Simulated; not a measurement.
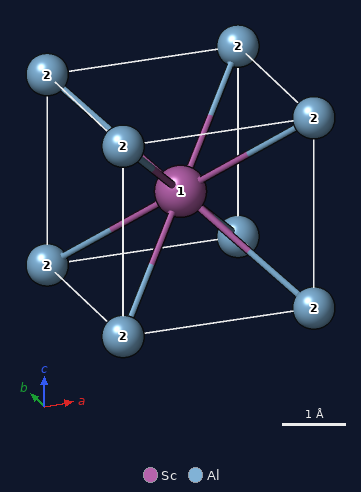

**Figure 1.** The input geometry (ball-and-stick view of the cell of the calculation, seen at an oblique angle; atoms are numbered from 1 in the order of the input). Near neighbours in the crystal (not all of them lie inside the picture): Sc has 8 Al at 2.87 Å; Al has 8 Sc at 2.87 Å.

Geometry relaxation of ScAl (part 1 of 2)

ScAl (Pm-3m, 2 atoms in the cell), computed with DFT LDA, scalar-relativistic, plane waves, PAW, no spin polarisation.

The structure derives from a Materials Project entry. It belongs to a series of runs on one base structure; here: relaxed at 5 GPa. Figures and captions count atoms from 1; the log counts them from 0 in places.

## Output
```
Engine: dft, x86_64-unknown-linux-gnu
Pseudopotentials: kind: paw
Pseudopotential: Sc, paw, valence charge 11, recommended cutoff 420 eV (normal), Sc.paw
Pseudopotential: Al, paw, valence charge 3, recommended cutoff 420 eV (normal), Al.paw
Functional definition: SPW92
  exchange = slater_x
  correlation = pw_c
Crystal: 2 atoms, lattice volume = 36.277 Å³
Basis set: ecut = 420 eV, 739 PW (Γ)
Bands: 11, of which v1, the nominal top of the filled ones, is band 7 counted from 1 (6 counted from 0)
Symmetry: 48 space group operations
Space group: Pm-3m (ITA 221), of the structure as read, at distance tolerance 3.3e-5 Å
k-points: 84 of 1728
Non-local potential: Sc, projectors of the file, l = 0: 3, l = 1: 2, l = 2: 3, l = 3: 1
Non-local potential: Al, projectors of the file, l = 0: 2, l = 1: 2, l = 2: 1
PAW form: soft (Blöchl's): semilocal exchange-correlation on the pseudo side does not see the compensation charge
PAW frozen core: Sc, regenerated for the run's functional, and the local potential with it (the file was generated under x = pbe(κ = 0.804, μ = 0.2195149727645171), c = pbe(β = 0.06672455060314922))
PAW frozen core: Al, regenerated for the run's functional, and the local potential with it (the file was generated under x = pbe(κ = 0.804, μ = 0.2195149727645171), c = pbe(β = 0.06672455060314922))
PAW one-centre angular grid: Sc, 590 points (default); XC on 64 Gauss nodes
PAW one-centre angular grid: Al, 110 points (default); XC on 64 Gauss nodes
Initial density: superposition of atomic densities (neutral atoms: chi_scale 0, normalization atom), corrected by the library's trained network
Initial wavefunctions: pseudopotential atomic-orbital guess
Functional: x = slater, c = lda
SCF iter   1: F=—  HF=-2602.904609 eV  |F-HF|=—  |Δ(HF+E_count)|=         —  Δρ=4.20e-3  dr2=7.24e-3  ethr=1.77e-3  ⟨swp⟩=5.0  Hψ=4910  notcnv=0
preconditioner: auto → none  [metal: Δε(μ)=0.052 eV  Ē_g=5.075 eV  σ=0.150 eV  W_gap=0.09  n_scr=6 (ndim 8)  ℏωp=15.1 eV  f_vac=0.000  D(μ)=0.93/eV (n_scr^D=6)  sad-step TF]
SCF iter   2: F=—  HF=-2602.903471 eV  |F-HF|=—  |Δ(HF+E_count)|=   1.14e-3  Δρ=2.56e-3  dr2=2.34e-3  ethr=5.17e-5  ⟨swp⟩=1.0  Hψ=1596  notcnv=0
SCF iter   3: F=—  HF=-2602.903108 eV  |F-HF|=—  |Δ(HF+E_count)|=   3.63e-4  Δρ=5.60e-4  dr2=1.87e-4  ethr=1.67e-5  ⟨swp⟩=1.9  Hψ=1125  notcnv=0
SCF iter   4: F=—  HF=-2602.903056 eV  |F-HF|=—  |Δ(HF+E_count)|=   5.14e-5  Δρ=1.48e-4  dr2=7.55e-6  ethr=1.34e-6  ⟨swp⟩=2.9  Hψ=1696  notcnv=0
SCF iter   5: F=—  HF=-2602.903055 eV  |F-HF|=—  |Δ(HF+E_count)|=   1.45e-6  Δρ=1.21e-5  dr2=5.17e-8  ethr=5.39e-8  ⟨swp⟩=2.7  Hψ=1547  notcnv=0
SCF iter   6: F=-2602.903055 eV  HF=-2602.903055 eV  |F-HF|=7.28e-11  |Δ(HF+E_count)|=   2.76e-8  Δρ=1.26e-6  dr2=3.67e-10  ethr=3.69e-10  ⟨swp⟩=2.0  Hψ=2937  notcnv=0
the search or the solves at the SCF's close seem to have found levels that the self-consistency loop had missed (the run counts 1). By its estimate they hold under 1e-12 electrons; where the run keeps them, the occupations were computed again with them
SCF 1 converged in 6 iterations: F = -2602.903055 eV  dr2 = 3.67e-10
  greatest PAW one-centre occupation: 0.998 electrons in one spin orbital (limit 2), on the Sc atom at site 0 (counted from 0), in its partial waves of l = 0
relax step   1: F+E_penalty+E_count = -2602.90305474 eV  Δ(F+E_penalty+E_count) = +0.000e0 eV  max|allowed force component| = 8.809e-29 eV/Å  Δτ_max = 0.0000 Å  P = +0.000 GPa  Ω = 36.277 Å³  (6 SCF iters, dr2 threshold 1.00e-7 eV, accepted)
Crystal: 2 atoms, lattice volume = 32.508 Å³
Basis set: ecut = 420 eV, 619 PW (Γ)
Initial density: handed on by an earlier stage of this run
Initial wavefunctions: those handed on with the density
iter 1 solved again at ethr=1.58e-5 eV; its pass at ethr=3.10e-3 eV (dr2=2.22e-3 eV) is discarded
SCF iter   1: F=—  HF=-2602.779490 eV  |F-HF|=—  |Δ(HF+E_count)|=         —  Δρ=2.74e-3  dr2=2.24e-3  ethr=1.58e-5  ⟨swp⟩=1.0  Hψ=6527  notcnv=0
preconditioner: auto → none  [metal: Δε(μ)=0.070 eV  Ē_g=5.509 eV  σ=0.150 eV  W_gap=0.12  n_scr=6 (ndim 8)  ℏωp=16.0 eV  f_vac=0.000  D(μ)=0.77/eV (n_scr^D=6)]
SCF iter   2: F=—  HF=-2602.778304 eV  |F-HF|=—  |Δ(HF+E_count)|=   1.19e-3  Δρ=1.32e-3  dr2=4.90e-4  ethr=1.58e-5  ⟨swp⟩=1.0  Hψ=924  notcnv=0
SCF iter   3: F=—  HF=-2602.777982 eV  |F-HF|=—  |Δ(HF+E_count)|=   3.23e-4  Δρ=2.79e-4  dr2=3.73e-5  ethr=3.50e-6  ⟨swp⟩=2.1  Hψ=1071  notcnv=0
SCF iter   4: F=—  HF=-2602.777970 eV  |F-HF|=—  |Δ(HF+E_count)|=   1.12e-5  Δρ=4.09e-5  dr2=5.47e-7  ethr=2.66e-7  ⟨swp⟩=2.8  Hψ=1684  notcnv=0
SCF iter   5: F=-2602.777970 eV  HF=-2602.777970 eV  |F-HF|=1.10e-9  |Δ(HF+E_count)|=   8.84e-8  Δρ=4.87e-6  dr2=4.40e-9  ethr=1.43e-9  ⟨swp⟩=4.8  Hψ=3776  notcnv=0
SCF 2 converged in 5 iterations: F = -2602.777970 eV  dr2 = 4.40e-9
relax step   2: F+E_penalty+E_count = -2602.77797039 eV  Δ(F+E_penalty+E_count) = +1.251e-1 eV  max|allowed force component| = 1.275e-29 eV/Å  Δτ_max = 0.0000 Å  P = +11.717 GPa  Ω = 32.508 Å³  energy of the carried Pulay correction = +8.204e-4 eV  (5 SCF iters, dr2 threshold 2.00e-7 eV, rejected (line search))
Crystal: 2 atoms, lattice volume = 34.567 Å³
Basis set: ecut = 420 eV, 691 PW (Γ)
iter 1 solved again at ethr=5.91e-6 eV; its pass at ethr=3.10e-3 eV (dr2=8.27e-4 eV) is discarded
SCF iter   1: F=—  HF=-2602.880512 eV  |F-HF|=—  |Δ(HF+E_count)|=         —  Δρ=1.60e-3  dr2=8.43e-4  ethr=5.91e-6  ⟨swp⟩=1.0  Hψ=6344  notcnv=0
preconditioner: auto → none  [metal: Δε(μ)=0.058 eV  Ē_g=5.285 eV  σ=0.150 eV  W_gap=0.10  n_scr=6 (ndim 8)  ℏωp=15.5 eV  f_vac=0.000  D(μ)=0.85/eV (n_scr^D=6)]
SCF iter   2: F=—  HF=-2602.880100 eV  |F-HF|=—  |Δ(HF+E_count)|=   4.11e-4  Δρ=7.64e-4  dr2=1.82e-4  ethr=5.91e-6  ⟨swp⟩=1.0  Hψ=924  notcnv=0
SCF iter   3: F=—  HF=-2602.879995 eV  |F-HF|=—  |Δ(HF+E_count)|=   1.06e-4  Δρ=2.44e-4  dr2=3.10e-5  ethr=1.30e-6  ⟨swp⟩=2.1  Hψ=1122  notcnv=0
SCF iter   4: F=—  HF=-2602.879985 eV  |F-HF|=—  |Δ(HF+E_count)|=   9.40e-6  Δρ=2.87e-5  dr2=3.02e-7  ethr=2.21e-7  ⟨swp⟩=2.5  Hψ=1527  notcnv=0
SCF iter   5: F=—  HF=-2602.879985 eV  |F-HF|=—  |Δ(HF+E_count)|=   8.37e-7  Δρ=2.83e-6  dr2=4.24e-9  ethr=2.16e-9  ⟨swp⟩=2.0  Hψ=1173  notcnv=0
SCF iter   6: F=—  HF=-2602.879985 eV  |F-HF|=—  |Δ(HF+E_count)|=  7.51e-10  Δρ=7.81e-7  dr2=1.97e-10  ethr=3.03e-11  ⟨swp⟩=2.0  Hψ=1177  notcnv=0
SCF iter   7: F=-2602.879985 eV  HF=-2602.879985 eV  |F-HF|=9.09e-13  |Δ(HF+E_count)|=  3.91e-11  Δρ=5.82e-8  dr2=6.69e-13  ethr=1.00e-12  ⟨swp⟩=3.0  Hψ=3942  notcnv=0
SCF 3 converged in 7 iterations: F = -2602.879985 eV  dr2 = 6.69e-13
relax step   3: F+E_penalty+E_count = -2602.87998457 eV  Δ(F+E_penalty+E_count) = +2.307e-2 eV  max|allowed force component| = 4.207e-30 eV/Å  Δτ_max = 0.0000 Å  P = +4.571 GPa  Ω = 34.567 Å³  energy of the carried Pulay correction = +3.614e-4 eV  (7 SCF iters, accepted)
Crystal: 2 atoms, lattice volume = 34.415 Å³
iter 1 solved again at ethr=2.41e-8 eV; its pass at ethr=3.10e-3 eV (dr2=3.37e-6 eV) is discarded
SCF iter   1: F=—  HF=-2602.875453 eV  |F-HF|=—  |Δ(HF+E_count)|=         —  Δρ=1.10e-4  dr2=4.04e-6  ethr=2.41e-8  ⟨swp⟩=2.0  Hψ=6216  notcnv=0
preconditioner: auto → none  [metal: Δε(μ)=0.043 eV  Ē_g=5.301 eV  σ=0.150 eV  W_gap=0.07  n_scr=6 (ndim 8)  ℏωp=15.5 eV  f_vac=0.000  D(μ)=0.84/eV (n_scr^D=6)]
SCF iter   2: F=—  HF=-2602.875451 eV  |F-HF|=—  |Δ(HF+E_count)|=   2.02e-6  Δρ=5.24e-5  dr2=8.51e-7  ethr=2.41e-8  ⟨swp⟩=1.1  Hψ=929  notcnv=0
SCF iter   3: F=—  HF=-2602.875451 eV  |F-HF|=—  |Δ(HF+E_count)|=   5.01e-7  Δρ=1.97e-5  dr2=2.03e-7  ethr=1.43e-9  ⟨swp⟩=5.0  Hψ=3948  notcnv=0
SCF iter   4: F=-2602.875450 eV  HF=-2602.875450 eV  |F-HF|=3.81e-10  |Δ(HF+E_count)|=   6.03e-8  Δρ=1.85e-6  dr2=1.18e-9  ethr=1.43e-9  ⟨swp⟩=4.5  Hψ=3746  notcnv=0
SCF 4 converged in 4 iterations: F = -2602.875450 eV  dr2 = 1.18e-9
relax step   4: F+E_penalty+E_count = -2602.87545048 eV  Δ(F+E_penalty+E_count) = +4.534e-3 eV  max|allowed force component| = 1.203e-29 eV/Å  Δτ_max = 0.0000 Å  P = +5.033 GPa  Ω = 34.415 Å³  energy of the carried Pulay correction = +3.945e-4 eV  (4 SCF iters, dr2 threshold 2.00e-7 eV, accepted)
Crystal: 2 atoms, lattice volume = 34.425 Å³
iter 1 solved again at ethr=1.49e-10 eV; its pass at ethr=3.10e-3 eV (dr2=2.08e-8 eV) is discarded
SCF iter   1: F=—  HF=-2602.875779 eV  |F-HF|=—  |Δ(HF+E_count)|=         —  Δρ=8.13e-6  dr2=2.51e-8  ethr=1.49e-10  ⟨swp⟩=2.0  Hψ=6172  notcnv=0
preconditioner: auto → none  [metal: Δε(μ)=0.040 eV  Ē_g=5.300 eV  σ=0.150 eV  W_gap=0.07  n_scr=6 (ndim 8)  ℏωp=15.5 eV  f_vac=0.000  D(μ)=0.84/eV (n_scr^D=6)]
SCF iter   2: F=—  HF=-2602.875779 eV  |F-HF|=—  |Δ(HF+E_count)|=   1.27e-8  Δρ=3.77e-6  dr2=4.93e-9  ethr=1.49e-10  ⟨swp⟩=1.3  Hψ=950  notcnv=0
SCF iter   3: F=-2602.875779 eV  HF=-2602.875779 eV  |F-HF|=2.35e-9  |Δ(HF+E_count)|=   2.69e-9  Δρ=2.26e-6  dr2=2.60e-9  ethr=1.93e-11  ⟨swp⟩=3.6  Hψ=2568  notcnv=0
SCF 5 converged in 3 iterations: F = -2602.875779 eV  dr2 = 2.60e-9
relax step   5: F+E_penalty+E_count = -2602.87577851 eV  Δ(F+E_penalty+E_count) = -3.280e-4 eV  max|allowed force component| = 2.538e-29 eV/Å  Δτ_max = 0.0000 Å  P = +5.001 GPa  Ω = 34.425 Å³  energy of the carried Pulay correction = +3.922e-4 eV  (3 SCF iters, dr2 threshold 2.70e-9 eV, accepted)
Initial wavefunctions: pseudopotential atomic-orbital guess (no wavefunctions were taken with the density)
iter 1 solved again at ethr=2.59e-9 eV; its pass at ethr=3.10e-3 eV (dr2=3.63e-7 eV) is discarded
SCF iter   1: F=—  HF=-2602.875473 eV  |F-HF|=—  |Δ(HF+E_count)|=         —  Δρ=3.08e-5  dr2=2.87e-8  ethr=2.59e-9  ⟨swp⟩=3.0  Hψ=7912  notcnv=0
SCF iter   2: F=—  HF=-2602.875473 eV  |F-HF|=—  |Δ(HF+E_count)|=   9.99e-8  Δρ=1.55e-5  dr2=7.10e-9  ethr=2.05e-10  ⟨swp⟩=1.0  Hψ=931  notcnv=0
SCF iter   3: F=—  HF=-2602.875473 eV  |F-HF|=—  |Δ(HF+E_count)|=   3.49e-8  Δρ=8.45e-7  dr2=2.69e-10  ethr=5.07e-11  ⟨swp⟩=2.0  Hψ=1169  notcnv=0
SCF iter   4: F=—  HF=-2602.875473 eV  |F-HF|=—  |Δ(HF+E_count)|=  1.59e-11  Δρ=4.20e-7  dr2=7.73e-11  ethr=1.92e-12  ⟨swp⟩=2.2  Hψ=1555  notcnv=0
SCF iter   5: F=—  HF=-2602.875473 eV  |F-HF|=—  |Δ(HF+E_count)|=  1.86e-11  Δρ=1.32e-7  dr2=7.23e-12  ethr=1.00e-12  ⟨swp⟩=2.0  Hψ=1047  notcnv=0
SCF iter   6: F=-2602.875473 eV  HF=-2602.875473 eV  |F-HF|=4.55e-13  |Δ(HF+E_count)|=  1.36e-12  Δρ=2.37e-8  dr2=2.20e-13  ethr=1.00e-12  ⟨swp⟩=4.0  Hψ=3081  notcnv=0
SCF 6 converged in 6 iterations: F = -2602.875473 eV  dr2 = 2.20e-13
relax step   6: F+E_penalty+E_count = -2602.87547346 eV  Δ(F+E_penalty+E_count) = +3.051e-4 eV  max|allowed force component| = 1.177e-29 eV/Å  Δτ_max = 0.0000 Å  P = +4.985 GPa  Ω = 34.425 Å³  stress off target by 1.49e-2 GPa  SCF on the basis re-selected at this cell (its energy is not comparable with the rows above)  (6 SCF iters)
```

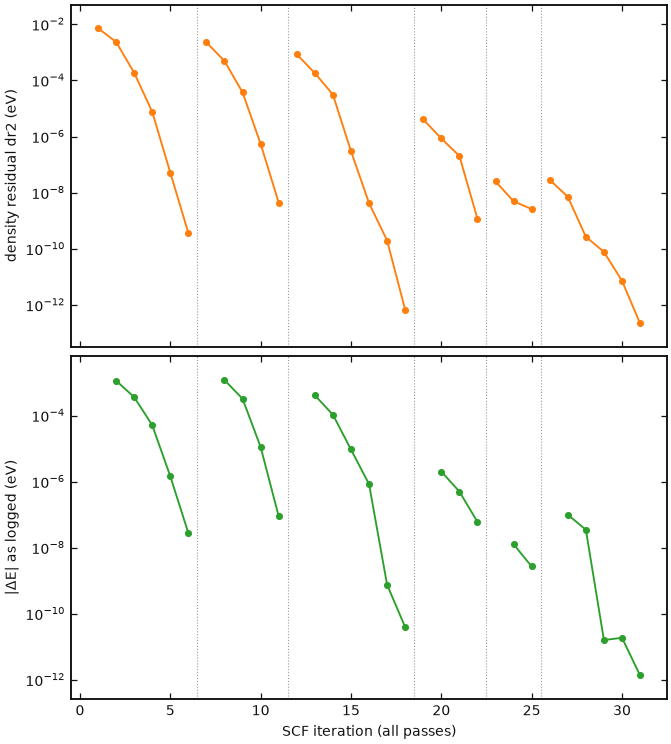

**Figure 2.** Convergence of the self-consistent field: density residual dr2 and size of the energy change against the SCF iteration. The dotted lines part the SCF passes of the relaxation: geometry steps, rejected trials and re-solves on a re-selected basis. The 6 passes take 3 to 7 iterations each, 31 in all.

The LDA cell relaxation behind this (2 atoms in its input) took 17 s of wall time on one thread of AMD EPYC (Zen 3), with a peak memory of 0.36 GiB. The command was `dft run input.yaml --threads 1 --pin off --max-ram 3072MiB --backend cpu --events-out ev --progress --plain --runs-dir out`. The host was shared, so the time is rough. The program was a development build.
